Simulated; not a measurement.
**CuF (singlet): one geometry, many settings**

Aim: run CuF (singlet) at one geometry under a spread of methods and options, and see what each costs and gives.

The runs use an electronic-structure code, Gaussian basis; the settings change from run to run.

11 further runs of the same task are left out: 4 for a known fault of the program, 2 that didn't finish, 5 set aside as unsound or not needed.

### 1 The geometry

The geometry is a PBE0/def2-TZVP stationary point (not a proven minimum).

2 atoms, charge 0, spin multiplicity 1.

Atoms are counted from 1 here; the program's logs count them from 0.

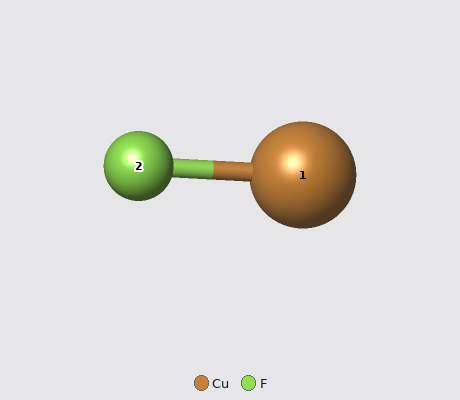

The structure; copper orange, fluorine green; atoms are numbered from 1 in the order of the file.

### 2 CCSD(T)/def2-SVPD

File in.yaml:

```yaml
crystal:
  periodic: [false, false, false]
  atoms:
    - {symbol: Cu, position_ang: [0.000000, 0.000000, 0.000000]}
    - {symbol: F, position_ang: [0.000000, 0.000000, 1.764798]}
basis:
  gaussian: {orbitals: def2-SVPD}
magnetization: {spin_polarized: false}
hamiltonian: {xc: {name: PBE0}}
correlation: {method: ccsd_t, electrons: valence}
accuracy: high
scf: {lower_state_search: off}
```

Run with:

```
> dft run in.yaml --threads 1 --pin off --events-out ev --progress --plain --max-ram 2393MiB
```

Standard output, cut to the lines that bear on the results:

```text
Functional definition: PBE0
  name "PBE0"
  cite "Adamo & Barone, J. Chem. Phys. 110, 6158 (1999) doi:10.1063/1.478522"
  cite "Perdew, Burke & Ernzerhof, Phys. Rev. Lett. 77, 3865 (1996) doi:10.1103/PhysRevLett.77.3865"
  parent pbe
[...]
1080 factors; integrals over basis functions are off by at most 4.5e-9 eV
[...]
mean field -47339.97323704 eV, -1739.7119282747 hartree, gradient 3.0e-8 eV, S^2 0.000000; 0 other end points of the search recorded, 0 dependent functions left out
6 core orbitals not correlated: weight in the atoms' cores, before any rotation towards them, 1.000 or more for the frozen orbitals, at most 0.000 for the correlated occupied ones
reference -47294.82501552 eV, -1738.0527617367 hartree; 13, 13 occupied and 38, 38 virtual orbitals, 1080 factors
second order -17.08720419 eV of doubles, -0.49846368 eV of singles
cycle   1  -14.06467951 eV  change     3.4e0 eV  update   2.5e-1
[...]
cycle  26  -15.38057788 eV  change    1.6e-9 eV  update   3.1e-9
perturbative correction -0.74577531 eV, -0.0274067370 hartree
Total energy: -47310.95136871 eV, -1738.6453942855 hartree
Checks for a lower state left out: stability, starts, cluster_reference, orbital_swaps, neighbouring_geometries, increment
```

Run time: 3.7 s. Hardware: 1 thread of Arm Neoverse V2, shared host.

From the report: correlation -16.1264 eV; T1 0.013; largest double amplitude 0.03. The orbitals are Kohn-Sham ones, so correlation energy and T1 don't compare with those on Hartree-Fock orbitals.

### 3 BCCD(T) on UHF/def2-SVP

File in.yaml:

```yaml
crystal:
  periodic: [false, false, false]
  atoms:
    - {symbol: Cu, position_ang: [0.000000, 0.000000, 0.000000]}
    - {symbol: F, position_ang: [0.000000, 0.000000, 1.764798]}
basis:
  gaussian: {orbitals: def2-SVP, point_charges: [{charge: 0.50, position_ang: [2.805, 0.928, 0.680]}]}
magnetization: {spin_polarized: true, initial_magnetization: 0}
correlation: {method: bccd_t, electrons: outside_noble_gas, diis_vectors: 12}
```

Launched as before.

Standard output, cut to the lines that bear on the results:

```text
Functional definition: HF
  name "HF"
  cite "Fock, Z. Phys. 61, 126 (1930) doi:10.1007/BF01340294"
  parent pbe
[...]
478 factors; integrals over basis functions are off by at most 5.9e-4 eV
[...]
mean field -47294.86634628 eV, -1738.0542806139 hartree, gradient 7.1e-6 eV, S^2 0.940180; 17 other end points of the search recorded, 0 dependent functions left out
determinant -47294.86634628 eV, -1738.0542806139 hartree, with singles and doubles -47305.63543060 eV, -1738.4500371631 hartree
determinant -47294.79374971 eV, -1738.0516127393 hartree, with singles and doubles -47307.33260584 eV, -1738.5124072030 hartree
determinant -47294.55156922 eV, -1738.0427127704 hartree, with singles and doubles -47307.21963221 eV, -1738.5082554985 hartree
determinant -47294.38422476 eV, -1738.0365629748 hartree, with singles and doubles -47305.08503688 eV, -1738.4298105669 hartree
[...]
determinant -47294.86634628 eV, -1738.0542806139 hartree, with singles and doubles -47305.33092123 eV, -1738.4388466503 hartree
determinant -47294.79374971 eV, -1738.0516127393 hartree, with singles and doubles -47307.34842416 eV, -1738.5129885153 hartree
determinant -47294.55156922 eV, -1738.0427127704 hartree, with singles and doubles -47307.29542730 eV, -1738.5110409166 hartree
10 core orbitals not correlated: weight in the atoms' cores, before any rotation towards them, 1.000 or more for the frozen orbitals, at most 0.000 for the correlated occupied ones
reference -47294.79374971 eV, -1738.0516127393 hartree; 9, 9 occupied and 26, 26 virtual orbitals, 478 factors
second order -13.42880624 eV of doubles, -0.00000000 eV of singles
cycle   1  -12.37398187 eV  change    1.8e-1 eV  update   3.9e-2
[...]
cycle  12  -12.43320980 eV  change   -2.4e-6 eV  update   1.8e-5
perturbative correction -0.55409466 eV, -0.0203626031 hartree
Total energy: -47307.78105417 eV, -1738.5288873749 hartree
```

Run time: 15 s. Hardware: 1 thread of Arm Neoverse V2, shared host.

From the report: ⟨S²⟩ of the determinant 0.000 (pure singlet: 0.00); correlation -12.9873 eV; largest double amplitude 0.03.

### 4 CISD/def2-SVP

File in.yaml:

```yaml
crystal:
  periodic: [false, false, false]
  atoms:
    - {symbol: Cu, position_ang: [0.000000, 0.000000, 0.000000]}
    - {symbol: F, position_ang: [0.000000, 0.000000, 1.764798]}
basis:
  gaussian: {orbitals: def2-SVP, fitting: {mean_field: def2-universal-jkfit}}
correlation: {active_space: {ras: {orbitals: [13, 0, 26], electrons: 26, max_holes: 2, max_particles: 2}, fixed_orbitals: true}}
output: {forces: true}
```

Launched as before.

Standard output:

```text
Functional definition: HF
  name "HF"
  cite "Fock, Z. Phys. 61, 126 (1930) doi:10.1007/BF01340294"
  parent pbe
  exchange = exact_x
  correlation = 0
341 factors; integrals over basis functions are off by at most 8.7e-2 eV
mean field evaluation 1: about -47290.6728 eV, gradient 5.3e1 eV
mean field evaluation 2: about -47291.4437 eV, gradient 5.3e1 eV
mean field evaluation 4: about -47294.7817 eV, gradient 1.3e0 eV
mean field evaluation 8: about -47294.7900 eV, gradient 5.0e-7 eV
mean field -47294.79004272 eV, -1738.0514765100 hartree, gradient 5.0e-7 eV, S^2 0.000000; 0 other end points of the search recorded, 0 dependent functions left out
reference -47294.79004272 eV, -1738.0514765100 hartree; 19, 19 occupied and 26, 26 virtual orbitals, 341 factors
state -47308.00463204 eV, -1738.5371037104 hartree
the calculation of the forces begins
Total energy: -47308.00463204 eV, -1738.5371037104 hartree
Atom 0 at     0.000000     0.000000     0.000000 Å, force     0.000000     0.000000    -0.421597 eV/Å
Atom 1 at     0.000000     0.000000     1.764798 Å, force    -0.000000    -0.000000     0.421597 eV/Å
Dipole moment:    -0.000000     0.000000    -1.259897 e Å
```

Run time: 13 s. Hardware: 1 thread of Arm Neoverse V2, shared host.

From the report: 42,395 determinants.

### 5 All runs side by side

```tsv
level	correlated	functions	energy (eV)	time
CCSD(T)/def2-SVPD (on PBE0 orbitals)	valence	57	-47310.9514	3.7 s
BCCD(T) on UHF/def2-SVP (beside a point charge)	outside noble gas	45	-47307.7811	15 s
CISD/def2-SVP	valence	45	-47308.0046	13 s
```

### 6 Summary of results

| quantity | value |
| --- | --- |
| runs | 3 |
| quickest | CCSD(T)/def2-SVPD (on PBE0 orbitals), 3.7 s |
| slowest | BCCD(T) on UHF/def2-SVP (beside a point charge), 15 s |

Total energies in different bases, with other cores or another treatment of relativity can't be set against each other. BCCD(T) on UHF/def2-SVP (beside a point charge) took 4 times as long as CCSD(T)/def2-SVPD (on PBE0 orbitals); the jobs differ in more than the method.
